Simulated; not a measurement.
# Mo2N: geometry relaxation (part 1 of 2)

- system: Mo2N (6 atoms in the cell)
- method: DFT, PBEsol, PAW with the program's default frozen-core files, scalar-relativistic, no spin polarisation

The structure derives from an entry of the Crystallography Open Database. It belongs to a series of runs on one base structure; here: reactant 1 relaxed, PAW files. Figures and captions count atoms from 1; the log counts them from 0 in places.

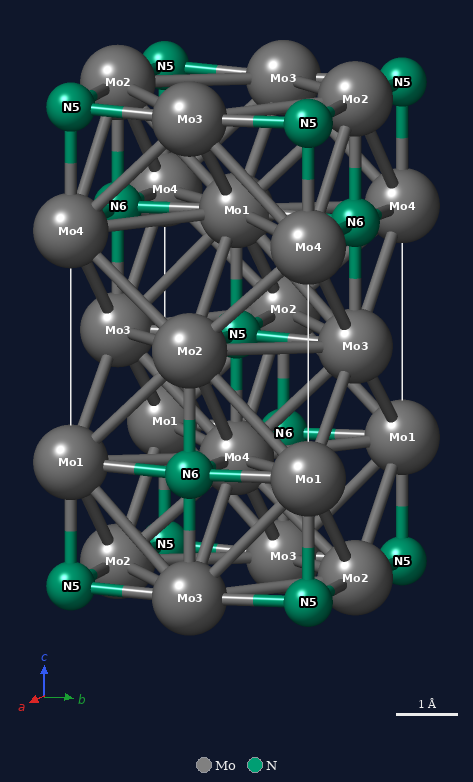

The structure as given in the input (ball-and-stick view of the cell 2 times as large as that of the calculation, set on its symmetry axes, seen slightly off an axis; atoms are numbered from 1 in the order of the input). Near neighbours in the crystal (not all of them lie inside the picture): Mo has 12 Mo at 2.81 to 2.99 Å and 3 N at 2.06 to 2.10 Å; N has 6 Mo at 2.06 to 2.10 Å.

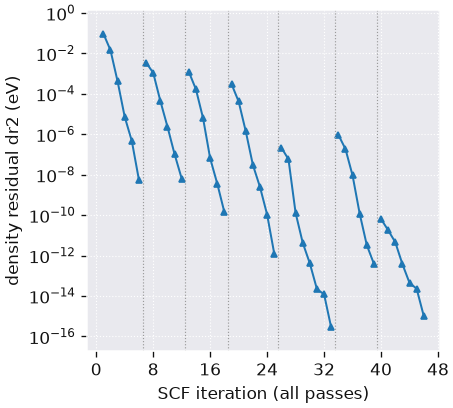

Convergence of the self-consistent field: density residual dr2 against the SCF iteration. The dotted lines part the SCF passes of the relaxation: geometry steps, rejected trials and re-solves on a re-selected basis. The 7 passes take 6 to 8 iterations each, 46 in all.

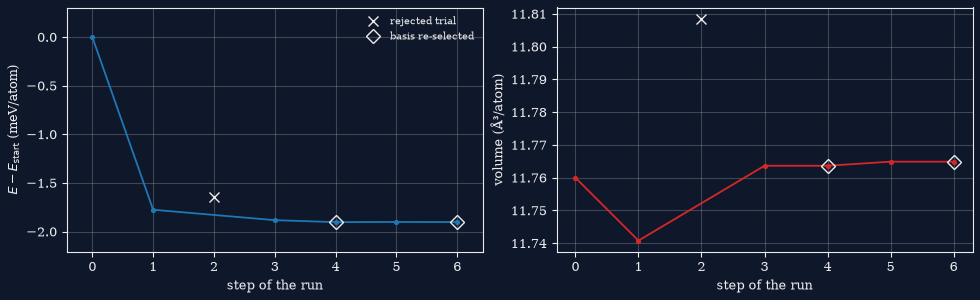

Progress of the relaxation, step by step (the first geometry is step 0 here and step 1 in the log).

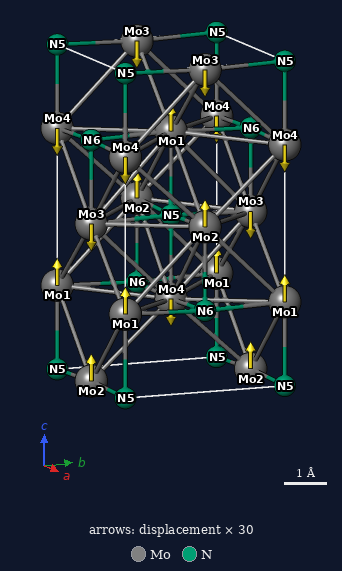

The starting structure with the displacements (without the part carried along by the change of the cell) as yellow arrows, magnified 30 times (ball-and-stick view of the cell 2 times as large as that of the calculation, set on its symmetry axes, seen slightly off an axis). The largest moves relative to the cell, 0.023 Å, are those of Mo1, Mo2, Mo3 and Mo4. N stays in place. The drawn cell changes at constant volume: a = b 4.200 → 4.215 Å (+0.4 %), c 8.000 → 7.948 Å (−0.7 %). Distances before and after: Mo1–Mo3 2.813 → 2.780 Å, Mo1–Mo4 2.973 → 2.985 Å, Mo1–N5 2.064 → 2.073 Å, Mo1–N6 2.101 → 2.109 Å. The space group stays I4_1/amd (No. 141). After 4 geometry steps the energy has fallen by 1.9 meV per atom. The largest force component goes from 0.24 to 0.00081 eV/Å. The pressure goes from 1.29 to 0.00 GPa. The line search rejected the trial step at point 2 (counted from 0) and went back. 1 further SCF at an unchanged geometry re-selected the plane-wave basis for the new cell. The energy change given includes the shifts at the re-selections in mid-walk, which come without any move. A last SCF at the same geometry on a re-selected plane-wave basis shifts the energy by next to nothing (0.0 meV per atom). (Atoms are counted from 1 in the order of the input.)

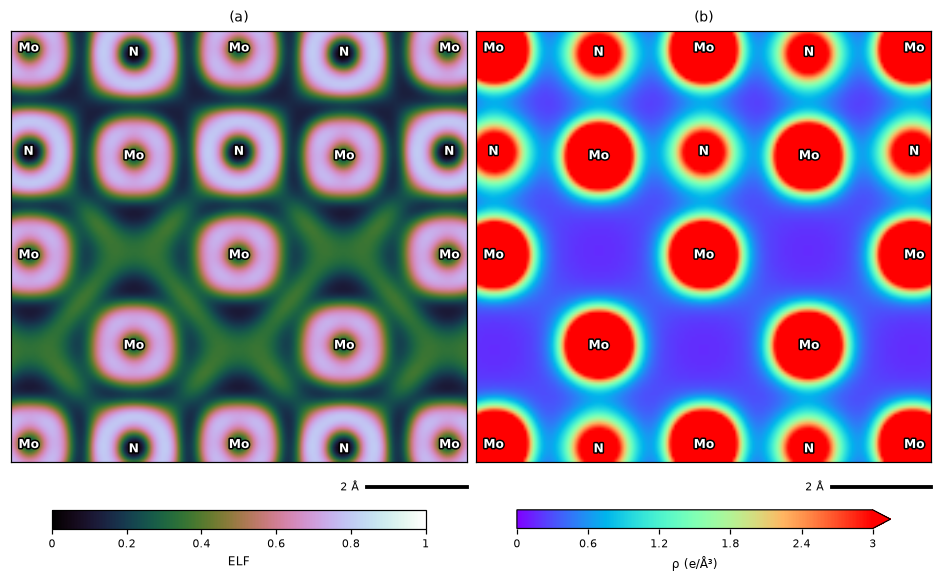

(a) ELF; (b) valence pseudo-density on the (100) plane of the conventional cell. The section cuts through Mo and N sites. Mo–N (2.07 Å): ρ is about 0.75 e/Å³ halfway; the ELF peaks at about 0.80 in the valence shell of N, 0.6 Å from its nucleus, and drops to about 0.20 between the two atoms; a polar contact without a shared pair, in a metal. Mo–Mo (2.78 Å): the density is about 0.37 e/Å³ at the midpoint; the ELF is about 0.35 at the midpoint; no localised pair between them. Away from the nuclei the density in this plane falls to 0.17 e/Å³ at its lowest. The strong features right at Mo lie inside the PAW spheres (semicore, d or f shells) and say nothing about bonding. In a PAW calculation such maps are meaningful between the atoms, not at the nuclei.

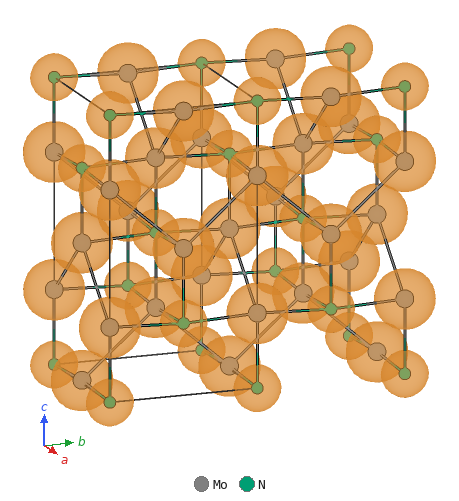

Isosurface of the valence electron density at 1.5 e/Å³ (orange), seen slightly off an axis. Sticks mark near contacts. The outline is the cell set on symmetry axes. At this value the density breaks into separate islands; it holds about 60 % of the electrons treated as valence (semicore included). It is pinched off along the Mo–N (2.07 Å) and Mo–Mo (2.78 Å) contacts. On the grid the lowest density along these lines, outside the cores, is 0.73 e/Å³ (Mo–N, 2.07 Å) and 0.37 e/Å³ (Mo–Mo, 2.78 Å).

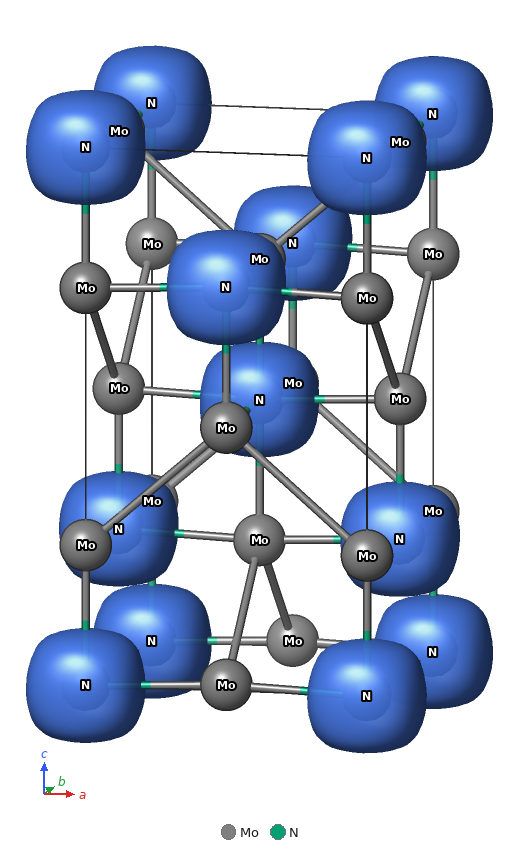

Isosurface of the electron localisation function at 0.55 (blue), seen slightly off an axis. Core shells and regions of very low density are left out. Sticks mark near contacts. The outline is the cell set on symmetry axes. Profiles from the grid: Mo–N (2.07 Å): the ELF peaks at about 0.80 in the valence shell of N, 0.6 Å from its nucleus, and drops to about 0.20 between the two atoms (a polar contact without a shared pair, in a metal). Mo–Mo (2.78 Å): the ELF is about 0.35 at the midpoint (no shared electron pair).

The input that produced these results follows, with the program's output.

## The input
```yaml
crystal:
  lattice:
    - [-2.1, 2.1, 4.0]
    - [2.1, -2.1, 4.0]
    - [2.1, 2.1, -4.0]
  atoms:
    - { symbol: Mo, position: [0.258, 0.258, 0.0] }
    - { symbol: Mo, position: [0.008, 0.508, 0.5] }
    - { symbol: Mo, position: [0.492, 0.992, 0.5] }
    - { symbol: Mo, position: [0.742, 0.742, 0.0] }
    - { symbol: "N", position: [0.0, 0.0, 0.0] }
    - { symbol: "N", position: [0.75, 0.25, 0.5] }
kpoints:
  mp_grid: { grid: [11, 11, 11] }
scf:
  occupations: { method: fermi_dirac, width: 0.05 }
hamiltonian:
  xc: pbesol
  pseudopotentials: { kind: paw }
output:
  forces: true
  stress: true
  eigenvalues: true
  write_density: true
  write_potential: true
  elf: true
  volumetric_format: npy
relax:
  f_tol: 0.005
  max_steps: 50
  cell: {}
```

Run as:
```bash
dft run input.yaml --threads 2 --pin off --max-ram 5120MiB --backend cpu --events-out ev --progress --plain --runs-dir out
```

## Output
```
Engine: dft, x86_64-unknown-linux-gnu
Pseudopotentials: kind: paw
Pseudopotential: Mo, paw, valence charge 14, recommended cutoff 420 eV (normal), Mo.paw
Pseudopotential: N, paw, valence charge 5, recommended cutoff 420 eV (normal), N.paw
Functional definition: PBEsol
  exchange = pbesol_x
  correlation = pbesol_c
Crystal: 6 atoms, lattice volume = 70.560 Å³
Basis set: ecut = 420 eV, 1345 PW (Γ), exchange–correlation on 72×72×72 points (8 copies of the dense FFT grid, shifted against one another)
Bands: 40, of which v1, the nominal top of the filled ones, is band 33 counted from 1 (32 counted from 0)
Symmetry: 16 space group operations
Space group: I41/amd (ITA 141), of the structure as read, at distance tolerance 4.1e-5 Å
k-points: 126 of 1331
Non-local potential: Mo, projectors of the file, l = 0: 3, l = 1: 2, l = 2: 2, l = 3: 1
Non-local potential: N, projectors of the file, l = 0: 2, l = 1: 2, l = 2: 1
PAW form: soft (Blöchl's): semilocal exchange-correlation on the pseudo side does not see the compensation charge
PAW frozen core: Mo, regenerated for the run's functional, and the local potential with it (the file was generated under x = pbe(κ = 0.804, μ = 0.2195149727645171), c = pbe(β = 0.06672455060314922))
PAW frozen core: N, regenerated for the run's functional, and the local potential with it (the file was generated under x = pbe(κ = 0.804, μ = 0.2195149727645171), c = pbe(β = 0.06672455060314922))
PAW one-centre angular grid: Mo, 590 points (default); XC on 64 Gauss nodes
PAW one-centre angular grid: N, 110 points (default); XC on 64 Gauss nodes
Initial density: superposition of atomic densities (neutral atoms: chi_scale 0, normalization atom), corrected by the library's trained network
Initial wavefunctions: pseudopotential atomic-orbital guess
Functional: x = pbesol(κ = 0.804, μ = 0.12345679012345678), c = pbesol(β = 0.046)
SCF iter   1: F=—  HF=-20349.301941 eV  |F-HF|=—  |Δ(HF+E_count)|=         —  Δρ=1.24e-2  dr2=9.48e-2  ethr=1.77e-3  ⟨swp⟩=5.7  Hψ=18588  notcnv=0
preconditioner: auto → Kerker (q_TF=auto, 2.698 Å⁻¹)  [metal: Δε(μ)=0.011 eV  Ē_g=7.182 eV  σ=0.050 eV  W_gap=0.05  n_scr=22 (ndim 8)  ℏωp=25.8 eV  f_vac=0.000  D(μ)=4.39/eV (n_scr^D=36)]
SCF iter   2: F=—  HF=-20349.283827 eV  |F-HF|=—  |Δ(HF+E_count)|=   1.81e-2  Δρ=4.93e-3  dr2=1.43e-2  ethr=1.44e-4  ⟨swp⟩=2.0  Hψ=7215  notcnv=0  defer=9
SCF iter   3: F=—  HF=-20349.280915 eV  |F-HF|=—  |Δ(HF+E_count)|=   2.91e-3  Δρ=9.89e-4  dr2=4.10e-4  ethr=2.17e-5  ⟨swp⟩=2.0  Hψ=6978  notcnv=0  defer=9
SCF iter   4: F=—  HF=-20349.280870 eV  |F-HF|=—  |Δ(HF+E_count)|=   4.47e-5  Δρ=1.28e-4  dr2=7.22e-6  ethr=6.21e-7  ⟨swp⟩=2.0  Hψ=6897  notcnv=0  defer=9
SCF iter   5: F=—  HF=-20349.280866 eV  |F-HF|=—  |Δ(HF+E_count)|=   3.65e-6  Δρ=2.43e-5  dr2=4.57e-7  ethr=1.09e-8  ⟨swp⟩=2.5  Hψ=8903  notcnv=0  defer=9
SCF iter   6: F=-20349.280866 eV  HF=-20349.280866 eV  |F-HF|=1.50e-9  |Δ(HF+E_count)|=   5.84e-8  Δρ=3.87e-6  dr2=5.42e-9  ethr=1.52e-10  ⟨swp⟩=9.6  Hψ=32789  notcnv=0
SCF 1 converged in 6 iterations: F = -20349.280866 eV  dr2 = 5.42e-9
  greatest PAW one-centre occupation: 0.999 electrons in one spin orbital (limit 2), on the Mo atom at site 3 (counted from 0), in its partial waves of l = 0
relax step   1: F+E_penalty+E_count = -20349.28086643 eV  Δ(F+E_penalty+E_count) = +0.000e0 eV  max|allowed force component| = 2.407e-1 eV/Å  Δτ_max = 0.0000 Å  P = +1.286 GPa  Ω = 70.560 Å³  (6 SCF iters, dr2 threshold 1.00e-7 eV, accepted)
Crystal: 6 atoms, lattice volume = 70.445 Å³
Basis set: ecut = 420 eV, 1353 PW (Γ), exchange–correlation on 72×72×72 points (8 copies of the dense FFT grid, shifted against one another)
Initial density: handed on by an earlier stage of this run
Initial wavefunctions: those handed on with the density
iter 1 solved again at ethr=5.12e-6 eV; its pass at ethr=3.10e-3 eV (dr2=3.38e-3 eV) is discarded
SCF iter   1: F=—  HF=-20349.292080 eV  |F-HF|=—  |Δ(HF+E_count)|=         —  Δρ=3.40e-3  dr2=3.50e-3  ethr=5.12e-6  ⟨swp⟩=1.8  Hψ=25121  notcnv=0
preconditioner: auto → Kerker (q_TF=auto, 2.699 Å⁻¹)  [metal: Δε(μ)=0.005 eV  Ē_g=7.193 eV  σ=0.050 eV  W_gap=0.02  n_scr=22 (ndim 8)  ℏωp=25.8 eV  f_vac=0.000  D(μ)=4.43/eV (n_scr^D=36)]
SCF iter   2: F=—  HF=-20349.291689 eV  |F-HF|=—  |Δ(HF+E_count)|=   3.91e-4  Δρ=1.93e-3  dr2=1.09e-3  ethr=5.12e-6  ⟨swp⟩=1.0  Hψ=5041  notcnv=0
SCF iter   3: F=—  HF=-20349.291524 eV  |F-HF|=—  |Δ(HF+E_count)|=   1.65e-4  Δρ=2.80e-4  dr2=4.48e-5  ethr=1.65e-6  ⟨swp⟩=2.1  Hψ=7805  notcnv=0
SCF iter   4: F=—  HF=-20349.291515 eV  |F-HF|=—  |Δ(HF+E_count)|=   9.61e-6  Δρ=7.44e-5  dr2=2.38e-6  ethr=6.79e-8  ⟨swp⟩=2.0  Hψ=6329  notcnv=0
iter 5 did not close the SCF: its close was put off for the readings that it lacked (scf_convergence_deferred on its scf_iter line)
SCF iter   5: F=-20349.291515 eV  HF=-20349.291515 eV  |F-HF|=6.34e-8  |Δ(HF+E_count)|=   1.86e-7  Δρ=1.14e-5  dr2=1.04e-7  ethr=3.61e-9  ⟨swp⟩=2.0  Hψ=6767  notcnv=0
SCF iter   6: F=-20349.291515 eV  HF=-20349.291515 eV  |F-HF|=4.48e-9  |Δ(HF+E_count)|=   3.45e-8  Δρ=2.68e-6  dr2=6.43e-9  ethr=1.58e-10  ⟨swp⟩=6.1  Hψ=30472  notcnv=0
SCF 2 converged in 6 iterations: F = -20349.291515 eV  dr2 = 6.43e-9
relax step   2: F+E_penalty+E_count = -20349.29151456 eV  Δ(F+E_penalty+E_count) = -1.065e-2 eV  max|allowed force component| = 5.789e-2 eV/Å  Δτ_max = 0.0188 Å  P = +0.897 GPa  Ω = 70.445 Å³  energy of the carried Pulay correction = +2.026e-4 eV  (6 SCF iters, dr2 threshold 6.00e-7 eV, accepted)
Crystal: 6 atoms, lattice volume = 70.851 Å³
iter 1 solved again at ethr=2.30e-6 eV; its pass at ethr=3.10e-3 eV (dr2=1.52e-3 eV) is discarded
SCF iter   1: F=—  HF=-20349.290959 eV  |F-HF|=—  |Δ(HF+E_count)|=         —  Δρ=1.38e-3  dr2=1.23e-3  ethr=2.30e-6  ⟨swp⟩=2.0  Hψ=24044  notcnv=0
preconditioner: auto → Kerker (q_TF=auto, 2.696 Å⁻¹)  [metal: Δε(μ)=0.015 eV  Ē_g=7.147 eV  σ=0.050 eV  W_gap=0.07  n_scr=22 (ndim 8)  ℏωp=25.7 eV  f_vac=0.000  D(μ)=4.45/eV (n_scr^D=36)]
SCF iter   2: F=—  HF=-20349.290734 eV  |F-HF|=—  |Δ(HF+E_count)|=   2.25e-4  Δρ=5.47e-4  dr2=1.67e-4  ethr=1.86e-6  ⟨swp⟩=2.0  Hψ=6151  notcnv=0
SCF iter   3: F=—  HF=-20349.290702 eV  |F-HF|=—  |Δ(HF+E_count)|=   3.18e-5  Δρ=1.36e-4  dr2=6.28e-6  ethr=2.54e-7  ⟨swp⟩=2.0  Hψ=6447  notcnv=0
iter 4 did not close the SCF: its close was put off for the readings that it lacked (scf_convergence_deferred on its scf_iter line)
SCF iter   4: F=-20349.290701 eV  HF=-20349.290701 eV  |F-HF|=1.50e-8  |Δ(HF+E_count)|=   9.22e-7  Δρ=1.30e-5  dr2=6.42e-8  ethr=9.51e-9  ⟨swp⟩=2.8  Hψ=8391  notcnv=0
iter 5 did not close the SCF: its close was put off for the readings that it lacked (scf_convergence_deferred on its scf_iter line)
SCF iter   5: F=-20349.290701 eV  HF=-20349.290701 eV  |F-HF|=1.43e-9  |Δ(HF+E_count)|=   4.59e-9  Δρ=2.71e-6  dr2=3.56e-9  ethr=9.73e-11  ⟨swp⟩=2.3  Hψ=7956  notcnv=0
SCF iter   6: F=-20349.290701 eV  HF=-20349.290701 eV  |F-HF|=5.09e-11  |Δ(HF+E_count)|=  4.04e-10  Δρ=4.31e-7  dr2=1.38e-10  ethr=5.40e-12  ⟨swp⟩=5.1  Hψ=26383  notcnv=0
SCF 3 converged in 6 iterations: F = -20349.290701 eV  dr2 = 1.38e-10
relax step   3: F+E_penalty+E_count = -20349.29070130 eV  Δ(F+E_penalty+E_count) = +8.133e-4 eV  max|allowed force component| = 9.138e-3 eV/Å  Δτ_max = 0.0036 Å  P = -1.217 GPa  Ω = 70.851 Å³  energy of the carried Pulay correction = -5.112e-4 eV  (6 SCF iters, dr2 threshold 6.00e-7 eV, rejected (line search))
Crystal: 6 atoms, lattice volume = 70.582 Å³
iter 1 solved again at ethr=5.46e-7 eV; its pass at ethr=3.10e-3 eV (dr2=3.60e-4 eV) is discarded
SCF iter   1: F=—  HF=-20349.292225 eV  |F-HF|=—  |Δ(HF+E_count)|=         —  Δρ=6.77e-4  dr2=3.04e-4  ethr=5.46e-7  ⟨swp⟩=2.0  Hψ=23468  notcnv=0
preconditioner: auto → Kerker (q_TF=auto, 2.698 Å⁻¹)  [metal: Δε(μ)=0.014 eV  Ē_g=7.179 eV  σ=0.050 eV  W_gap=0.07  n_scr=22 (ndim 8)  ℏωp=25.8 eV  f_vac=0.000  D(μ)=4.41/eV (n_scr^D=36)]
SCF iter   2: F=—  HF=-20349.292169 eV  |F-HF|=—  |Δ(HF+E_count)|=   5.66e-5  Δρ=2.62e-4  dr2=4.15e-5  ethr=4.61e-7  ⟨swp⟩=2.0  Hψ=6128  notcnv=0
SCF iter   3: F=—  HF=-20349.292159 eV  |F-HF|=—  |Δ(HF+E_count)|=   9.63e-6  Δρ=6.36e-5  dr2=1.40e-6  ethr=6.29e-8  ⟨swp⟩=2.0  Hψ=6772  notcnv=0
SCF iter   4: F=—  HF=-20349.292159 eV  |F-HF|=—  |Δ(HF+E_count)|=   1.82e-8  Δρ=6.16e-6  dr2=3.04e-8  ethr=2.12e-9  ⟨swp⟩=2.5  Hψ=7504  notcnv=0
SCF iter   5: F=—  HF=-20349.292159 eV  |F-HF|=—  |Δ(HF+E_count)|=   6.05e-9  Δρ=1.41e-6  dr2=2.44e-9  ethr=4.61e-11  ⟨swp⟩=2.1  Hψ=6788  notcnv=0
SCF iter   6: F=—  HF=-20349.292159 eV  |F-HF|=—  |Δ(HF+E_count)|=  7.13e-10  Δρ=3.56e-7  dr2=1.06e-10  ethr=3.70e-12  ⟨swp⟩=2.0  Hψ=6554  notcnv=0
SCF iter   7: F=-20349.292159 eV  HF=-20349.292159 eV  |F-HF|=3.64e-12  |Δ(HF+E_count)|=  2.18e-11  Δρ=4.76e-8  dr2=1.25e-12  ethr=1.00e-12  ⟨swp⟩=6.0  Hψ=21212  notcnv=0
SCF 4 converged in 7 iterations: F = -20349.292159 eV  dr2 = 1.25e-12
relax step   4: F+E_penalty+E_count = -20349.29215910 eV  Δ(F+E_penalty+E_count) = -6.445e-4 eV  max|allowed force component| = 2.870e-4 eV/Å  Δτ_max = 0.0042 Å  P = +0.038 GPa  Ω = 70.582 Å³  energy of the carried Pulay correction = -3.849e-5 eV  (7 SCF iters, accepted)
Initial wavefunctions: pseudopotential atomic-orbital guess (no wavefunctions were taken with the density)
iter 1 solved again at ethr=2.39e-8 eV; its pass at ethr=3.10e-3 eV (dr2=1.58e-5 eV) is discarded
```

Cost: the run behind this (6 atoms in its input) took 51 s on 2 threads of Intel Xeon Platinum 8488C (Sapphire Rapids), with a peak memory of 0.62 GiB. The host was shared with other jobs. The program was a development build.
